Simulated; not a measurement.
# Cl2H2O2Sn: one molecule under many settings

Aim: run Cl2H2O2Sn under a spread of inputs, and see what each costs and gives.

Computed with an electronic-structure code, Gaussian basis. Level: the settings change from run to run.

### 1 The relaxed structure

The geometry comes from an earlier relaxation with PBE0-D4 in a triple-zeta def2 set; it is a stationary point, not always the lowest conformer. Sn takes a core potential in def2 sets; no spin-orbit term is included.

SMILES `[OH][Sn]([OH])([Cl])[Cl]`, 7 atoms, charge 0, spin multiplicity 1.

Atoms are counted from 1 here; the program's logs count them from 0.

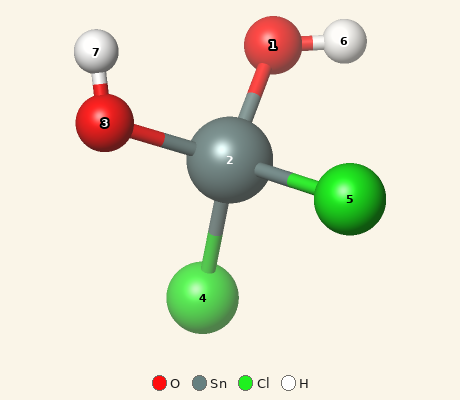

The structure; oxygen red, tin teal, chlorine green, hydrogen white; atoms are numbered from 1 in the order of the file.

### 2 wB97X-V/def2-mTZVPP

File in.yaml:

```yaml
crystal:
  periodic: [false, false, false]
  atoms:
    - {symbol: O, position_ang: [-1.077603, 0.059080, 1.210040]}
    - {symbol: Sn, position_ang: [0.011690, 0.028840, -0.393172]}
    - {symbol: O, position_ang: [1.509736, -1.126977, -0.009546]}
    - {symbol: Cl, position_ang: [-1.101737, -0.825392, -2.201872]}
    - {symbol: Cl, position_ang: [0.673816, 2.173524, -0.901622]}
    - {symbol: H, position_ang: [-1.588494, 0.867229, 1.312592]}
    - {symbol: H, position_ang: [1.633793, -1.244403, 0.937780]}
basis:
  gaussian: {orbitals: def2-mTZVPP}
hamiltonian: {xc: {name: wB97X-V}}
output: {forces: true}
```

Command:

```
dft run in.yaml --threads 4 --pin off --events-out ev --progress --plain --max-ram 10444MiB
```

Log:

```text
Functional definition: wB97X-V
  name "wB97X-V"
  cite "Mardirossian & Head-Gordon, Phys. Chem. Chem. Phys. 16, 9904 (2014) doi:10.1039/C3CP54374A"
  cite "Becke, J. Chem. Phys. 107, 8554 (1997) doi:10.1063/1.475007"
  cite "Vydrov & Van Voorhis, J. Chem. Phys. 133, 244103 (2010) doi:10.1063/1.3521275"
  parameter omega = 0.3/bohr
  parameter cx = 0.167
  parameter cx1 = 0.603
  parameter cx2 = 1.194
  parameter css0 = 0.556
  parameter css1 = -0.257
  parameter cos0 = 1.219
  parameter cos1 = -1.850
  parameter b = 6.0
  parameter c = 0.01
  exchange = spin_sum(e_x_unif_sr(omega)*poly(b97_u_x, 1 - cx, cx1, cx2)) + cx*exact_x_sr(omega) + exact_x_lr(omega)
  correlation = spin_sum(e_c_pw_same_spin*poly(b97_u_same, css0, css1))
      + integral(e_c_pw_opposite_spin*poly(b97_u_opposite, cos0, cos1)) + vv10(b, c)
1444 factors; integrals over basis functions are off by at most 7.4e-4 eV
356 factors; integrals over basis functions are off by at most 9.4e-6 eV
mean field evaluation 1: about -34996.0658 eV, gradient 6.6e1 eV
mean field evaluation 2: about -34992.5221 eV, gradient 8.2e1 eV
mean field evaluation 4: about -35003.3939 eV, gradient 1.8e0 eV
mean field evaluation 8: about -35003.4522 eV, gradient 1.8e-1 eV
mean field evaluation 16: about -35003.4523 eV, gradient 8.0e-5 eV
mean field -35003.45227457 eV, -1286.3531448985 hartree, gradient 8.0e-5 eV, S^2 0.000000; 0 other end points of the search recorded, 0 dependent functions left out
the calculation of the forces begins
reference -35003.45227248 eV, -1286.3531448216 hartree; 37, 37 occupied and 111, 111 virtual orbitals, 1444 factors
Total energy: -35003.45227248 eV, -1286.3531448216 hartree
Atom 0 at    -1.077603     0.059080     1.210040 Å, force    -0.085884    -0.052847     0.158345 eV/Å
Atom 1 at     0.011690     0.028840    -0.393172 Å, force    -0.027079     0.076190    -0.132649 eV/Å
Atom 2 at     1.509736    -1.126977    -0.009546 Å, force     0.183348    -0.142705    -0.054130 eV/Å
Atom 3 at    -1.101737    -0.825392    -2.201872 Å, force    -0.057487    -0.032398    -0.111135 eV/Å
Atom 4 at     0.673816     2.173524    -0.901622 Å, force     0.022360     0.097251    -0.038580 eV/Å
Atom 5 at    -1.588494     0.867229     1.312592 Å, force    -0.094741     0.094745     0.059206 eV/Å
Atom 6 at     1.633793    -1.244403     0.937780 Å, force     0.059483    -0.040235     0.118943 eV/Å
Dipole moment:    -0.106547     0.147439     0.359108 e Å
```

It took 3.6 s on 4 threads of Intel Xeon Platinum 8488C, shared host; peak memory 0.56 GiB.

Largest force 0.239 eV/Å, dipole 1.93 D.

### 3 SVWN5/ANO-RCC-VTZP

Set apart from the defaults: charge +1, multiplicity 2, a point charge of 2.00 e beside it.

Changes to in.yaml since step 2:

```diff
@@ -11,4 +11,5 @@
 basis:
-  gaussian: {orbitals: def2-mTZVPP}
-hamiltonian: {xc: {name: wB97X-V}}
-output: {forces: true}
+  gaussian: {orbitals: ANO-RCC-VTZP, point_charges: [{charge: 2.00, position_ang: [5.794, 0.811, -0.277]}]}
+total_charge: 1
+magnetization: {spin_polarized: true, initial_magnetization: 1}
+hamiltonian: {xc: {name: SVWN5}}
```

Same command.

Log:

```text
Functional definition: SVWN5
  name "SVWN5"
  cite "Dirac, Proc. Camb. Phil. Soc. 26, 376 (1930) doi:10.1017/S0305004100016108"
  cite "Slater, Phys. Rev. 81, 385 (1951) doi:10.1103/PhysRev.81.385"
  cite "Vosko, Wilk & Nusair, Can. J. Phys. 58, 1200 (1980) doi:10.1139/p80-159"
  exchange = slater_x
  correlation = vwn5_c
1842 factors; their error is unknown
mean field evaluation 1: about -197012.2709 eV, gradient 8.9e1 eV
mean field evaluation 2: about -196655.6200 eV, gradient 2.4e2 eV
mean field evaluation 4: about -197025.5190 eV, gradient 5.5e1 eV
mean field evaluation 8: about -197039.2607 eV, gradient 1.4e1 eV
mean field evaluation 16: about -197040.7859 eV, gradient 5.1e0 eV
mean field evaluation 32: about -197040.9189 eV, gradient 3.2e-6 eV
mean field evaluation 64: about -197040.7901 eV, gradient 9.7e-1 eV
mean field evaluation 96: about -197040.8609 eV, gradient 3.5e0 eV
mean field evaluation 128: about -197040.9057 eV, gradient 4.3e-2 eV
mean field -197040.91894237 eV, -7241.1202120002 hartree, gradient 3.2e-6 eV, S^2 0.751682; 10 other end points of the search recorded, 0 dependent functions left out
reference -197040.91903633 eV, -7241.1202154532 hartree; 51, 50 occupied and 173, 174 virtual orbitals, 1842 factors
Total energy: -197040.91903633 eV, -7241.1202154532 hartree
Relativity: scalar
```

Wall time 17 s (4 threads of Intel Xeon Platinum 8488C, shared host); peak memory 1.2 GiB.

⟨S²⟩ 0.752.

### 4 r2SCANh/def2-TZVP

Set apart from the defaults: high accuracy, the search for lower states set to off.

Changes to in.yaml since step 3:

```diff
@@ -11,5 +11,5 @@
 basis:
-  gaussian: {orbitals: ANO-RCC-VTZP, point_charges: [{charge: 2.00, position_ang: [5.794, 0.811, -0.277]}]}
-total_charge: 1
-magnetization: {spin_polarized: true, initial_magnetization: 1}
-hamiltonian: {xc: {name: SVWN5}}
+  gaussian: {orbitals: def2-TZVP}
+hamiltonian: {xc: {name: r2SCANh}}
+accuracy: high
+scf: {lower_state_search: off}
```

Launched as before.

Log:

```text
Functional definition: r2SCANh
  name "r2SCANh"
  cite "Bursch, Neugebauer, Ehlert & Grimme, J. Chem. Phys. 156, 134105 (2022) doi:10.1063/5.0086040"
  cite "Furness, Kaplan, Ning, Perdew & Sun, J. Phys. Chem. Lett. 11, 8208 (2020) doi:10.1021/acs.jpclett.0c02405"
  cite "Furness, Kaplan, Ning, Perdew & Sun, J. Phys. Chem. Lett. 11, 9248 (2020) doi:10.1021/acs.jpclett.0c03077"
  parent r2scan
  parameter a = 0.1
  parameter k0 = 0.174
  parameter k1 = 0.065
  parameter a1 = 4.9479
  exchange = (1 - a)*r2scan_x(k0 = k0, k1 = k1, a1 = a1) + a*exact_x
  correlation = r2scan_c
these checks for a lower state are left out or cut short: stability, starts, cluster_reference, orbital_swaps, neighbouring_geometries, increment
3463 factors; integrals over basis functions are off by at most 2.9e-8 eV
mean field evaluation 1: about -34996.8756 eV, gradient 8.1e1 eV
mean field evaluation 2: about -34948.7224 eV, gradient 1.7e2 eV
mean field evaluation 4: about -35007.4330 eV, gradient 9.1e0 eV
mean field evaluation 8: about -35007.6415 eV, gradient 5.8e-1 eV
mean field evaluation 16: about -35007.6423 eV, gradient 3.2e-4 eV
mean field -35007.64226813 eV, -1286.5071243216 hartree, gradient 3.8e-8 eV, S^2 0.000000; 0 other end points of the search recorded, 0 dependent functions left out
reference -35007.64226914 eV, -1286.5071243586 hartree; 37, 37 occupied and 161, 161 virtual orbitals, 3463 factors
Total energy: -35007.64226914 eV, -1286.5071243586 hartree
Checks for a lower state left out: stability, starts, cluster_reference, orbital_swaps, neighbouring_geometries, increment
```

Run time: 4.8 s. Hardware: 4 threads of Intel Xeon Platinum 8488C, shared host; peak memory 1 GiB.

### 5 HSE06/def2-SVPD

Options: atoms shaken by 0.15 Å, a point charge of 2.00 e beside it.

File in.yaml:

```yaml
crystal:
  periodic: [false, false, false]
  atoms:
    - {symbol: O, position_ang: [-0.771105, 0.216687, 1.371543]}
    - {symbol: Sn, position_ang: [-0.012155, 0.013721, -0.427623]}
    - {symbol: O, position_ang: [1.778963, -1.026061, 0.157603]}
    - {symbol: Cl, position_ang: [-1.026724, -0.815736, -2.191685]}
    - {symbol: Cl, position_ang: [0.571483, 2.176401, -0.994122]}
    - {symbol: H, position_ang: [-1.703406, 0.957204, 1.387793]}
    - {symbol: H, position_ang: [1.607763, -0.995756, 1.082216]}
basis:
  gaussian: {orbitals: def2-SVPD, point_charges: [{charge: 2.00, position_ang: [5.611, 0.245, 0.546]}]}
hamiltonian: {xc: {name: HSE06}}
output: {forces: true}
```

Launched as before.

Log:

```text
Functional definition: HSE06
  name "HSE06"
  cite "Heyd, Scuseria & Ernzerhof, J. Chem. Phys. 118, 8207 (2003) doi:10.1063/1.1564060"
  cite "Krukau, Vydrov, Izmaylov & Scuseria, J. Chem. Phys. 125, 224106 (2006) doi:10.1063/1.2404663"
  cite "Heyd & Scuseria, J. Chem. Phys. 120, 7274 (2004) doi:10.1063/1.1668634"
  cite "Ernzerhof & Perdew, J. Chem. Phys. 109, 3313 (1998) doi:10.1063/1.476928"
  cite "Perdew, Burke & Ernzerhof, Phys. Rev. Lett. 77, 3865 (1996) doi:10.1103/PhysRevLett.77.3865"
  parent pbe
  parameter a = 0.25
  parameter omega = 0.11/bohr
  # The whole range is PBE's own exchange, as in plane waves. The composition of these papers is wPBEh.
  exchange = pbe_x - a*pbe_x_sr(omega) + a*exact_x_sr(omega)
  correlation = pbe_c
1517 factors; integrals over basis functions are off by at most 1.1e-3 eV
142 factors; integrals over basis functions are off by at most 2.2e-6 eV
mean field evaluation 1: about -34971.0502 eV, gradient 7.8e1 eV
mean field evaluation 2: about -34880.3904 eV, gradient 2.0e2 eV
mean field evaluation 4: about -34982.1073 eV, gradient 1.5e1 eV
mean field evaluation 8: about -34982.6805 eV, gradient 5.4e-1 eV
mean field evaluation 16: about -34982.7465 eV, gradient 1.4e-4 eV
mean field -34982.74653848 eV, -1285.5922231320 hartree, gradient 5.1e-5 eV, S^2 0.000000; 0 other end points of the search recorded, 0 dependent functions left out
the calculation of the forces begins
reference -34982.74659214 eV, -1285.5922251040 hartree; 37, 37 occupied and 111, 111 virtual orbitals, 1517 factors
Total energy: -34982.74659214 eV, -1285.5922251040 hartree
Atom 0 at    -0.771105     0.216687     1.371543 Å, force    -4.281071     3.132757     0.106574 eV/Å
Atom 1 at    -0.012155     0.013721    -0.427623 Å, force     1.784249     0.106787     1.986723 eV/Å
Atom 2 at     1.778963    -1.026061     0.157603 Å, force    -0.682792     1.319217    -1.753617 eV/Å
Atom 3 at    -1.026724    -0.815736    -2.191685 Å, force    -0.897243    -1.015270    -1.528840 eV/Å
Atom 4 at     0.571483     2.176401    -0.994122 Å, force     0.465874     0.466443    -0.174613 eV/Å
Atom 5 at    -1.703406     0.957204     1.387793 Å, force     4.404357    -3.527634    -0.146185 eV/Å
Atom 6 at     1.607763    -0.995756     1.082216 Å, force    -0.172168    -0.308936     1.653024 eV/Å
Dipole moment:    -1.348991     0.092511    -0.058725 e Å
```

Wall time 1.9 s (4 threads of Intel Xeon Platinum 8488C, shared host); peak memory 0.48 GiB.

Largest force 5.645 eV/Å, dipole 6.50 D.

(Part 1 of 2 ends here.)
